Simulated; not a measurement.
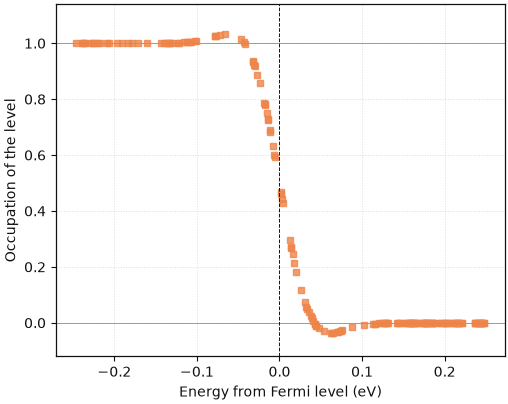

Occupations of the one-electron levels of the k mesh against their energy, from a run on CaY, space group C2/m (No. 12), 2 atoms in the cell, with the program.

**Name the smearing function and its width.**

Methfessel-Paxton smearing with a width of 0.05 eV. The occupations overshoot on both sides, up to 1.034 below the Fermi level and down to −0.035 above it; for the first-order scheme these extremes (±0.035) lie 1.22 widths, here 0.06 eV, from the Fermi level.

Timing: the run behind this (2 atoms in its input) took 7.8 s of wall time on one thread of Arm Neoverse V1. The host was shared, so the time is rough. The program was a development build.
